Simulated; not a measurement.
# CH5BTe: a spread of methods and bases

Aim: run CH5BTe under a spread of inputs, and see what each costs and gives.

The runs use an electronic-structure code, Gaussian basis; the settings change from run to run.

### Step 1. The geometry

The structure was relaxed beforehand with PBE0-D4 in a triple-zeta def2 set. Te takes a core potential in def2 sets; no spin-orbit term is included.

SMILES `CB[TeH]`, 8 atoms, charge 0, spin multiplicity 1.

Atoms are counted from 1 here; the program's logs count them from 0.

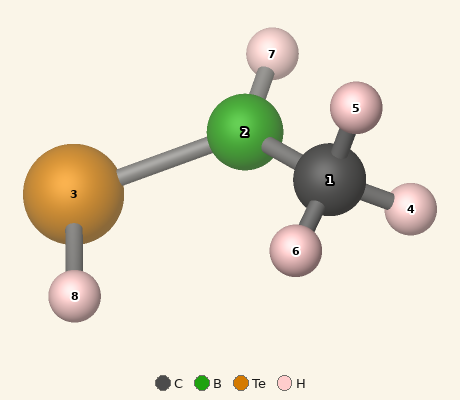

The geometry (carbon dark grey, boron green, tellurium orange, hydrogen pink); atoms are numbered from 1 in the order of the file.

Geometry (Å):

```
C    -0.1012    0.7112   -0.6305
B    -0.0299    0.1044    0.7987
Te    0.3264   -1.9349    1.2547
H    -1.0759    1.1962   -0.7666
H     0.6343    1.5204   -0.7172
H     0.0547    0.0101   -1.4507
H    -0.1794    0.7785    1.7760
H     0.4632   -2.4431   -0.3202
```

### Step 2. BLYP/def2-mTZVPP

Options: D3(BJ) with three-body dispersion.

in.yaml

```yaml
crystal:
  periodic: [false, false, false]
  atoms:
    - {symbol: C, position_ang: [-0.101213, 0.711221, -0.630520]}
    - {symbol: B, position_ang: [-0.029888, 0.104377, 0.798708]}
    - {symbol: Te, position_ang: [0.326373, -1.934938, 1.254671]}
    - {symbol: H, position_ang: [-1.075922, 1.196164, -0.766599]}
    - {symbol: H, position_ang: [0.634312, 1.520440, -0.717235]}
    - {symbol: H, position_ang: [0.054741, 0.010117, -1.450689]}
    - {symbol: H, position_ang: [-0.179428, 0.778536, 1.776023]}
    - {symbol: H, position_ang: [0.463224, -2.443119, -0.320159]}
basis:
  gaussian: {orbitals: def2-mTZVPP}
hamiltonian: {xc: {name: BLYP}, dispersion: d3bjatm}
output: {forces: true}
```

Run with:

```
$ dft run in.yaml --threads 2 --pin off --events-out ev --progress --plain --max-ram 4352MiB
```

What it wrote:

```text
Functional definition: BLYP
  name "BLYP"
  cite "Becke, Phys. Rev. A 38, 3098 (1988) doi:10.1103/PhysRevA.38.3098"
  cite "Lee, Yang & Parr, Phys. Rev. B 37, 785 (1988) doi:10.1103/PhysRevB.37.785"
  parameter beta = 0.0042
  parameter a = 0.04918
  parameter b = 0.132
  parameter c = 0.2533
  parameter d = 0.349
  exchange = b88_x(beta = beta)
  correlation = lyp_c(a = a, b = b, c = c, d = d)
1008 factors; their error is unknown
mean field evaluation 1: about -9071.7082 eV, gradient 7.4e1 eV
mean field evaluation 2: about -8978.7361 eV, gradient 1.4e2 eV
mean field evaluation 4: about -9084.9247 eV, gradient 2.2e1 eV
mean field evaluation 8: about -9086.3931 eV, gradient 5.3e-2 eV
mean field evaluation 16: about -9086.2542 eV, gradient 1.7e-4 eV
mean field -9086.25420142 eV, -333.9136830179 hartree, gradient 1.9e-5 eV, S^2 0.000000; 0 other end points of the search recorded, 0 dependent functions left out
the calculation of the forces begins
reference -9086.25452962 eV, -333.9136950789 hartree; 20, 20 occupied and 79, 79 virtual orbitals, 1008 factors
Total energy: -9086.59140960 eV, -333.9260751899 hartree
Atom 0 at    -0.101213     0.711221    -0.630520 Å, force     0.003349    -0.033595     0.053278 eV/Å
Atom 1 at    -0.029888     0.104377     0.798708 Å, force    -0.058320     0.310202     0.106884 eV/Å
Atom 2 at     0.326373    -1.934938     1.254671 Å, force     0.050482    -0.344583     0.437255 eV/Å
Atom 3 at    -1.075922     1.196164    -0.766599 Å, force    -0.199328     0.107866    -0.059334 eV/Å
Atom 4 at     0.634312     1.520440    -0.717235 Å, force     0.150355     0.173558    -0.048531 eV/Å
Atom 5 at     0.054741     0.010117    -1.450689 Å, force     0.029032    -0.124711    -0.181410 eV/Å
Atom 6 at    -0.179428     0.778536     1.776023 Å, force    -0.002249     0.008741     0.014857 eV/Å
Atom 7 at     0.463224    -2.443119    -0.320159 Å, force     0.026680    -0.097479    -0.322999 eV/Å
Dipole moment:    -0.004807     0.044287    -0.137766 e Å
```

Run time: 1.2 s. Hardware: 2 threads of Intel Xeon 6975P-C, shared host.

Largest force 0.559 eV/Å, dipole 0.70 D.

### Step 3. r2SCAN50/def2-SVP

This run has the search for lower states set to off.

Edit in.yaml of step 2 so:

```diff
@@ -12,4 +12,5 @@
 basis:
-  gaussian: {orbitals: def2-mTZVPP}
-hamiltonian: {xc: {name: BLYP}, dispersion: d3bjatm}
+  gaussian: {orbitals: def2-SVP}
+hamiltonian: {xc: {name: r2SCAN50}}
+scf: {lower_state_search: off}
 output: {forces: true}
```

The command is unchanged.

What it wrote:

```text
Functional definition: r2SCAN50
  name "r2SCAN50"
  cite "Bursch, Neugebauer, Ehlert & Grimme, J. Chem. Phys. 156, 134105 (2022) doi:10.1063/5.0086040"
  cite "Furness, Kaplan, Ning, Perdew & Sun, J. Phys. Chem. Lett. 11, 8208 (2020) doi:10.1021/acs.jpclett.0c02405"
  cite "Furness, Kaplan, Ning, Perdew & Sun, J. Phys. Chem. Lett. 11, 9248 (2020) doi:10.1021/acs.jpclett.0c03077"
  parent r2scan
  parameter a = 0.5
  parameter k0 = 0.174
  parameter k1 = 0.065
  parameter a1 = 4.9479
  exchange = (1 - a)*r2scan_x(k0 = k0, k1 = k1, a1 = a1) + a*exact_x
  correlation = r2scan_c
these checks for a lower state are left out or cut short: stability, starts, cluster_reference, orbital_swaps, neighbouring_geometries, increment
883 factors; integrals over basis functions are off by at most 1.2e-3 eV
mean field evaluation 1: about -9083.8632 eV, gradient 3.2e1 eV
mean field evaluation 2: about -9084.6154 eV, gradient 2.7e1 eV
mean field evaluation 4: about -9086.6025 eV, gradient 2.1e0 eV
mean field evaluation 8: about -9086.8681 eV, gradient 1.4e-1 eV
mean field evaluation 16: about -9086.8682 eV, gradient 1.6e-5 eV
mean field -9086.86824815 eV, -333.9362488191 hartree, gradient 9.2e-7 eV, S^2 0.000000; 0 other end points of the search recorded, 0 dependent functions left out
the calculation of the forces begins
reference -9086.86825340 eV, -333.9362490119 hartree; 20, 20 occupied and 59, 59 virtual orbitals, 883 factors
Total energy: -9086.86825340 eV, -333.9362490119 hartree
Atom 0 at    -0.101213     0.711221    -0.630520 Å, force    -0.009029     0.048717    -0.069984 eV/Å
Atom 1 at    -0.029888     0.104377     0.798708 Å, force     0.005075    -0.017172    -0.075087 eV/Å
Atom 2 at     0.326373    -1.934938     1.254671 Å, force     0.016664    -0.061855    -0.173474 eV/Å
Atom 3 at    -1.075922     1.196164    -0.766599 Å, force     0.044323    -0.038456     0.034159 eV/Å
Atom 4 at     0.634312     1.520440    -0.717235 Å, force    -0.027645    -0.052240     0.032133 eV/Å
Atom 5 at     0.054741     0.010117    -1.450689 Å, force    -0.004086     0.018023     0.032647 eV/Å
Atom 6 at    -0.179428     0.778536     1.776023 Å, force    -0.010338     0.048253     0.048229 eV/Å
Atom 7 at     0.463224    -2.443119    -0.320159 Å, force    -0.014963     0.054730     0.171377 eV/Å
Dipole moment:    -0.017188     0.120248    -0.186696 e Å
Checks for a lower state left out: stability, starts, cluster_reference, orbital_swaps, neighbouring_geometries, increment
```

Wall time 1.7 s (2 threads of Intel Xeon 6975P-C, shared host).

Largest force 0.185 eV/Å, dipole 1.07 D.

### Step 4. r2SCANh/def2-SVP

Edit in.yaml of step 3 so:

```diff
@@ -13,4 +13,2 @@
   gaussian: {orbitals: def2-SVP}
-hamiltonian: {xc: {name: r2SCAN50}}
-scf: {lower_state_search: off}
-output: {forces: true}
+hamiltonian: {xc: {name: r2SCANh}}
```

The command is unchanged.

What it wrote:

```text
Functional definition: r2SCANh
  name "r2SCANh"
  cite "Bursch, Neugebauer, Ehlert & Grimme, J. Chem. Phys. 156, 134105 (2022) doi:10.1063/5.0086040"
  cite "Furness, Kaplan, Ning, Perdew & Sun, J. Phys. Chem. Lett. 11, 8208 (2020) doi:10.1021/acs.jpclett.0c02405"
  cite "Furness, Kaplan, Ning, Perdew & Sun, J. Phys. Chem. Lett. 11, 9248 (2020) doi:10.1021/acs.jpclett.0c03077"
  parent r2scan
  parameter a = 0.1
  parameter k0 = 0.174
  parameter k1 = 0.065
  parameter a1 = 4.9479
  exchange = (1 - a)*r2scan_x(k0 = k0, k1 = k1, a1 = a1) + a*exact_x
  correlation = r2scan_c
922 factors; their error is unknown
mean field evaluation 1: about -9081.5748 eV, gradient 4.8e1 eV
mean field evaluation 2: about -9072.5826 eV, gradient 6.9e1 eV
mean field evaluation 4: about -9088.0074 eV, gradient 4.7e0 eV
mean field evaluation 8: about -9088.0832 eV, gradient 3.5e-2 eV
mean field evaluation 16: about -9088.1136 eV, gradient 4.9e-5 eV
mean field -9088.11358704 eV, -333.9820141790 hartree, gradient 4.9e-5 eV, S^2 0.000000; 0 other end points of the search recorded, 0 dependent functions left out
reference -9088.11359520 eV, -333.9820144789 hartree; 20, 20 occupied and 59, 59 virtual orbitals, 922 factors
Total energy: -9088.11359520 eV, -333.9820144789 hartree
```

It took 1.1 s on 2 threads of Intel Xeon 6975P-C, shared host.

### Step 5. BLYP/ANO-RCC-VTZP

This run has atoms shaken by 0.08 Å, a grid of angular degree 11.

in.yaml

```yaml
crystal:
  periodic: [false, false, false]
  atoms:
    - {symbol: C, position_ang: [-0.105239, 0.755582, -0.687573]}
    - {symbol: B, position_ang: [-0.087248, 0.107706, 0.777307]}
    - {symbol: Te, position_ang: [0.413490, -1.863467, 1.275498]}
    - {symbol: H, position_ang: [-1.051981, 1.237451, -0.760616]}
    - {symbol: H, position_ang: [0.638988, 1.550189, -0.698144]}
    - {symbol: H, position_ang: [-0.117257, -0.115497, -1.362557]}
    - {symbol: H, position_ang: [-0.263060, 0.799240, 1.706576]}
    - {symbol: H, position_ang: [0.416903, -2.472402, -0.283621]}
basis:
  gaussian: {orbitals: ANO-RCC-VTZP, final_grid: {core_spheres: 5, valence_spheres: 4, degree: 11}}
hamiltonian: {xc: {name: BLYP}}
output: {forces: true}
```

Same command.

What it wrote:

```text
Functional definition: BLYP
  name "BLYP"
  cite "Becke, Phys. Rev. A 38, 3098 (1988) doi:10.1103/PhysRevA.38.3098"
  cite "Lee, Yang & Parr, Phys. Rev. B 37, 785 (1988) doi:10.1103/PhysRevB.37.785"
  parameter beta = 0.0042
  parameter a = 0.04918
  parameter b = 0.132
  parameter c = 0.2533
  parameter d = 0.349
  exchange = b88_x(beta = beta)
  correlation = lyp_c(a = a, b = b, c = c, d = d)
1387 factors; their error is unknown
mean field evaluation 1: about -186653.0074 eV, gradient 7.7e1 eV
mean field evaluation 2: about -186557.0122 eV, gradient 1.6e2 eV
mean field evaluation 4: about -186667.6228 eV, gradient 2.3e1 eV
mean field evaluation 8: about -186668.7277 eV, gradient 1.1e-1 eV
mean field evaluation 16: about -186668.7149 eV, gradient 4.6e-3 eV
mean field -186668.71487451 eV, -6859.9487430388 hartree, gradient 2.5e-5 eV, S^2 0.000000; 0 other end points of the search recorded, 0 dependent functions left out
the calculation of the forces begins
reference -186668.71533395 eV, -6859.9487599229 hartree; 34, 34 occupied and 164, 164 virtual orbitals, 1387 factors
Total energy: -186668.71533395 eV, -6859.9487599229 hartree
Relativity: scalar
Atom 0 at    -0.105239     0.755582    -0.687573 Å, force    -0.292034    -2.036649     1.715782 eV/Å
Atom 1 at    -0.087248     0.107706     0.777307 Å, force     0.270806     1.055217    -0.743306 eV/Å
Atom 2 at     0.413490    -1.863467     1.275498 Å, force    -0.080784    -0.624167     0.237756 eV/Å
Atom 3 at    -1.051981     1.237451    -0.760616 Å, force    -1.166225     0.743577    -0.358799 eV/Å
Atom 4 at     0.638988     1.550189    -0.698144 Å, force     0.485914    -0.147116    -0.718824 eV/Å
Atom 5 at    -0.117257    -0.115497    -1.362557 Å, force     0.711535     0.857197    -0.608845 eV/Å
Atom 6 at    -0.263060     0.799240     1.706576 Å, force    -0.056603     0.182362     0.613018 eV/Å
Atom 7 at     0.416903    -2.472402    -0.283621 Å, force     0.127391    -0.030421    -0.136782 eV/Å
Dipole moment:    -0.009191     0.022918    -0.077015 e Å
```

Wall time 6 s (2 threads of Intel Xeon 6975P-C, shared host).

Largest force 2.679 eV/Å, dipole 0.39 D.

### Step 6. wB97/def2-mTZVP

This run has multiplicity 3, restricted open-shell orbitals, coordinates scaled by 1.05.

in.yaml

```yaml
crystal:
  periodic: [false, false, false]
  atoms:
    - {symbol: C, position_ang: [-0.106274, 0.746782, -0.662046]}
    - {symbol: B, position_ang: [-0.031383, 0.109596, 0.838643]}
    - {symbol: Te, position_ang: [0.342691, -2.031685, 1.317405]}
    - {symbol: H, position_ang: [-1.129718, 1.255972, -0.804928]}
    - {symbol: H, position_ang: [0.666027, 1.596462, -0.753097]}
    - {symbol: H, position_ang: [0.057478, 0.010623, -1.523224]}
    - {symbol: H, position_ang: [-0.188399, 0.817463, 1.864824]}
    - {symbol: H, position_ang: [0.486386, -2.565275, -0.336167]}
basis:
  gaussian: {orbitals: def2-mTZVP}
magnetization: {spin_polarized: false, initial_magnetization: 2}
hamiltonian: {xc: {name: wB97}}
output: {forces: true}
```

Same command.

What it wrote:

```text
Functional definition: wB97
  name "wB97"
  cite "Chai & Head-Gordon, J. Chem. Phys. 128, 084106 (2008) doi:10.1063/1.2834918"
  cite "Becke, J. Chem. Phys. 107, 8554 (1997) doi:10.1063/1.475007"
  parameter omega = 0.4/bohr
  parameter cx1 = 1.13116
  parameter cx2 = -2.74915
  parameter cx3 = 12.0900
  parameter cx4 = -5.71642
  parameter css1 = -2.55352
  parameter css2 = 11.8926
  parameter css3 = -26.9452
  parameter css4 = 17.0927
  parameter cos1 = 3.99051
  parameter cos2 = -17.0066
  parameter cos3 = 1.07292
  parameter cos4 = 8.88211
  # The coefficients of nought are those of the uniform gas.
  exchange = spin_sum(e_x_unif_sr(omega)*poly(b97_u_x, 1, cx1, cx2, cx3, cx4)) + exact_x_lr(omega)
  correlation = spin_sum(e_c_pw_same_spin*poly(b97_u_same, 1, css1, css2, css3, css4))
      + integral(e_c_pw_opposite_spin*poly(b97_u_opposite, 1, cos1, cos2, cos3, cos4))
938 factors; their error is unknown
317 factors; integrals over basis functions are off by at most 7.6e-5 eV
mean field evaluation 1: about -9081.3513 eV, gradient 3.5e1 eV
mean field evaluation 2: about -9065.6089 eV, gradient 6.0e1 eV
mean field evaluation 4: about -9084.8128 eV, gradient 9.9e0 eV
mean field evaluation 8: about -9085.2288 eV, gradient 1.6e-1 eV
mean field evaluation 16: about -9085.0684 eV, gradient 1.3e-4 eV
mean field evaluation 32: about -9084.9096 eV, gradient 1.0e0 eV
mean field -9085.06842074 eV, -333.8701063817 hartree, gradient 9.0e-6 eV, S^2 2.000000; 4 other end points of the search recorded, 0 dependent functions left out
the calculation of the forces begins
reference -9085.06841322 eV, -333.8701061053 hartree; 21, 19 occupied and 68, 70 virtual orbitals, 938 factors
Total energy: -9085.06841322 eV, -333.8701061053 hartree
Atom 0 at    -0.106274     0.746782    -0.662046 Å, force    -0.074742     0.315143    -0.210143 eV/Å
Atom 1 at    -0.031383     0.109596     0.838643 Å, force    -0.352201     1.992000     0.073229 eV/Å
Atom 2 at     0.342691    -2.031685     1.317405 Å, force     0.133728    -0.555526    -1.237921 eV/Å
Atom 3 at    -1.129718     1.255972    -0.804928 Å, force     1.391322    -0.784243     0.012718 eV/Å
Atom 4 at     0.666027     1.596462    -0.753097 Å, force    -1.002509    -1.244212    -0.046647 eV/Å
Atom 5 at     0.057478     0.010623    -1.523224 Å, force    -0.223432     1.036504     1.047440 eV/Å
Atom 6 at    -0.188399     0.817463     1.864824 Å, force     0.206586    -1.020187    -0.787059 eV/Å
Atom 7 at     0.486386    -2.565275    -0.336167 Å, force    -0.078752     0.260521     1.148382 eV/Å
Dipole moment:     0.153966    -0.869956     0.104665 e Å
```

It took 13 s on 2 threads of Intel Xeon 6975P-C, shared host.

Largest force 2.024 eV/Å, dipole 4.27 D.

### Step 7. B97M-V/def2-mTZVP

Options: charge +1, multiplicity 2.

in.yaml

```yaml
crystal:
  periodic: [false, false, false]
  atoms:
    - {symbol: C, position_ang: [-0.101213, 0.711221, -0.630520]}
    - {symbol: B, position_ang: [-0.029888, 0.104377, 0.798708]}
    - {symbol: Te, position_ang: [0.326373, -1.934938, 1.254671]}
    - {symbol: H, position_ang: [-1.075922, 1.196164, -0.766599]}
    - {symbol: H, position_ang: [0.634312, 1.520440, -0.717235]}
    - {symbol: H, position_ang: [0.054741, 0.010117, -1.450689]}
    - {symbol: H, position_ang: [-0.179428, 0.778536, 1.776023]}
    - {symbol: H, position_ang: [0.463224, -2.443119, -0.320159]}
basis:
  gaussian: {orbitals: def2-mTZVP}
total_charge: 1
magnetization: {spin_polarized: true, initial_magnetization: 1}
hamiltonian: {xc: {name: B97M-V}}
output: {forces: true}
```

Launched as before.

What it wrote:

```text
Functional definition: B97M-V
  name "B97M-V"
  cite "Mardirossian & Head-Gordon, J. Chem. Phys. 142, 074111 (2015) doi:10.1063/1.4907719"
  cite "Becke, J. Chem. Phys. 107, 8554 (1997) doi:10.1063/1.475007"
  cite "Vydrov & Van Voorhis, J. Chem. Phys. 133, 244103 (2010) doi:10.1063/1.3521275"
  # Of w^i u^j: cxij and so on, Table III.
  parameter cx00 = 1.000
  parameter cx01 = 1.308
  parameter cx02 = 1.901
  parameter cx10 = 0.416
  parameter cx11 = 3.070
  parameter css00 = 1.000
  parameter css02 = -1.855
  parameter css10 = -5.668
  parameter css32 = -20.497
  parameter css42 = -20.364
  parameter cos00 = 1.000
  parameter cos01 = 1.573
  parameter cos03 = -6.298
  parameter cos10 = 2.535
  parameter cos32 = -6.427
  parameter b = 6.0
  parameter c = 0.01
  gx(w, u) = cx00 + cx01*u + cx02*u^2 + (cx10 + cx11*u)*w
  gss(w, u) = css00 + css02*u^2 + css10*w + (css32*w^3 + css42*w^4)*u^2
  gos(w, u) = cos00 + cos01*u + cos03*u^3 + cos10*w + cos32*w^3*u^2
  exchange = spin_sum(e_x_unif_s*gx(b97_w, b97_u_x))
  correlation = spin_sum(e_c_pw_mod_same_spin*gss(b97_w, b97_u_same))
      + integral(e_c_pw_mod_opposite_spin*gos(b97_w_opposite, b97_u_opposite)) + vv10(b, c)
938 factors; their error is unknown
mean field evaluation 1: about -9060.6024 eV, gradient 5.7e1 eV
mean field evaluation 2: about -8943.3595 eV, gradient 1.1e2 eV
mean field evaluation 4: about -9079.5995 eV, gradient 8.7e0 eV
mean field evaluation 8: about -9079.9400 eV, gradient 2.0e-1 eV
mean field evaluation 16: about -9079.7755 eV, gradient 4.7e-4 eV
mean field -9079.77550067 eV, -333.6755951568 hartree, gradient 5.1e-5 eV, S^2 0.753317; 2 other end points of the search recorded, 0 dependent functions left out
the calculation of the forces begins
reference -9079.77556281 eV, -333.6755974405 hartree; 20, 19 occupied and 69, 70 virtual orbitals, 938 factors
Total energy: -9079.77556281 eV, -333.6755974405 hartree
Atom 0 at    -0.101213     0.711221    -0.630520 Å, force     0.148006    -0.853381     0.519095 eV/Å
Atom 1 at    -0.029888     0.104377     0.798708 Å, force    -0.451216     2.624852    -0.913817 eV/Å
Atom 2 at     0.326373    -1.934938     1.254671 Å, force     0.281368    -1.662255     0.698367 eV/Å
Atom 3 at    -1.075922     1.196164    -0.766599 Å, force     0.100830     0.073604     0.038274 eV/Å
Atom 4 at     0.634312     1.520440    -0.717235 Å, force    -0.125572     0.028772     0.034225 eV/Å
Atom 5 at     0.054741     0.010117    -1.450689 Å, force    -0.037017     0.187787     0.019067 eV/Å
Atom 6 at    -0.179428     0.778536     1.776023 Å, force     0.051694    -0.273243    -0.071849 eV/Å
Atom 7 at     0.463224    -2.443119    -0.320159 Å, force     0.031907    -0.126136    -0.323362 eV/Å
Dipole moment:    -0.024396     0.156267    -0.166362 e Å
```

It took 8.5 s on 2 threads of Intel Xeon 6975P-C, shared host.

Largest force 2.816 eV/Å, ⟨S²⟩ 0.753.

### Step 8. B97M-V/def2-mTZVP

Set apart from the defaults: high accuracy.

Edit in.yaml of step 7 so:

```diff
@@ -13,5 +13,3 @@
   gaussian: {orbitals: def2-mTZVP}
-total_charge: 1
-magnetization: {spin_polarized: true, initial_magnetization: 1}
 hamiltonian: {xc: {name: B97M-V}}
-output: {forces: true}
+accuracy: high
```

The command is unchanged.

What it wrote:

```text
Functional definition: B97M-V
  name "B97M-V"
  cite "Mardirossian & Head-Gordon, J. Chem. Phys. 142, 074111 (2015) doi:10.1063/1.4907719"
  cite "Becke, J. Chem. Phys. 107, 8554 (1997) doi:10.1063/1.475007"
  cite "Vydrov & Van Voorhis, J. Chem. Phys. 133, 244103 (2010) doi:10.1063/1.3521275"
  # Of w^i u^j: cxij and so on, Table III.
  parameter cx00 = 1.000
  parameter cx01 = 1.308
  parameter cx02 = 1.901
  parameter cx10 = 0.416
  parameter cx11 = 3.070
  parameter css00 = 1.000
  parameter css02 = -1.855
  parameter css10 = -5.668
  parameter css32 = -20.497
  parameter css42 = -20.364
  parameter cos00 = 1.000
  parameter cos01 = 1.573
  parameter cos03 = -6.298
  parameter cos10 = 2.535
  parameter cos32 = -6.427
  parameter b = 6.0
  parameter c = 0.01
  gx(w, u) = cx00 + cx01*u + cx02*u^2 + (cx10 + cx11*u)*w
  gss(w, u) = css00 + css02*u^2 + css10*w + (css32*w^3 + css42*w^4)*u^2
  gos(w, u) = cos00 + cos01*u + cos03*u^3 + cos10*w + cos32*w^3*u^2
  exchange = spin_sum(e_x_unif_s*gx(b97_w, b97_u_x))
  correlation = spin_sum(e_c_pw_mod_same_spin*gss(b97_w, b97_u_same))
      + integral(e_c_pw_mod_opposite_spin*gos(b97_w_opposite, b97_u_opposite)) + vv10(b, c)
1959 factors; integrals over basis functions are off by at most 4.0e-9 eV
mean field evaluation 1: about -9076.5961 eV, gradient 6.4e1 eV
mean field evaluation 2: about -9003.9235 eV, gradient 1.3e2 eV
mean field evaluation 4: about -9088.2014 eV, gradient 1.3e1 eV
mean field evaluation 8: about -9088.7111 eV, gradient 1.5e-1 eV
mean field evaluation 16: about -9088.7111 eV, gradient 3.4e-6 eV
mean field -9088.71111672 eV, -334.0039729898 hartree, gradient 9.1e-8 eV, S^2 0.000000; 0 other end points of the search recorded, 0 dependent functions left out
reference -9088.71112246 eV, -334.0039732006 hartree; 20, 20 occupied and 69, 69 virtual orbitals, 1959 factors
Total energy: -9088.71112246 eV, -334.0039732006 hartree
```

Run time: 15 s. Hardware: 2 threads of Intel Xeon 6975P-C, shared host; peak memory 0.5 GiB.

### Step 9. All runs side by side

| level | charge | multiplicity | geometry | functions | energy (eV) | time |
| --- | --- | --- | --- | --- | --- | --- |
| BLYP/def2-mTZVPP | 0 | 1 | relaxed | 99 | -9086.591 | 1.2 s |
| r2SCAN50/def2-SVP | 0 | 1 | relaxed | 79 | -9086.868 | 1.7 s |
| r2SCANh/def2-SVP | 0 | 1 | relaxed | 79 | -9088.114 | 1.1 s |
| BLYP/ANO-RCC-VTZP | 0 | 1 | shaken | 198 | -186668.715 | 6 s |
| wB97/def2-mTZVP | 0 | 3 | scaled | 89 | -9085.068 | 13 s |
| B97M-V/def2-mTZVP | 1 | 2 | relaxed | 89 | -9079.776 | 8.5 s |
| B97M-V/def2-mTZVP | 0 | 1 | relaxed | 89 | -9088.711 | 15 s |

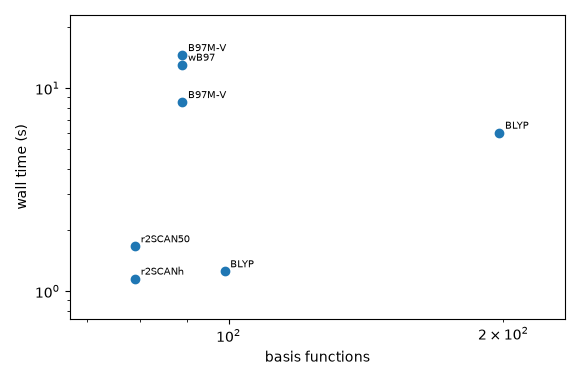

Wall time against the number of basis functions (shared host).

### Step 10. Outcome

| quantity | value |
| --- | --- |
| runs | 7 |
| quickest | r2SCANh/def2-SVP, 1.1 s |
| slowest | B97M-V/def2-mTZVP, 15 s |
| spread of total energies, same state and geometry | 2.1 eV |
| dipole, same state and geometry | 0.70 to 1.07 D |

**Reading.** B97M-V/def2-mTZVP took 13 times as long as r2SCANh/def2-SVP. The jobs differ in tasks and options as well as level. The totals spread over 2 eV; they can't be compared across methods or bases. At the PBE0-D4/def2-TZVP geometry and in the same state, runs without warnings or point charges leave forces up to 0.56 eV/Å (BLYP/def2-mTZVPP), against 2.7 eV/Å where the atoms were moved.
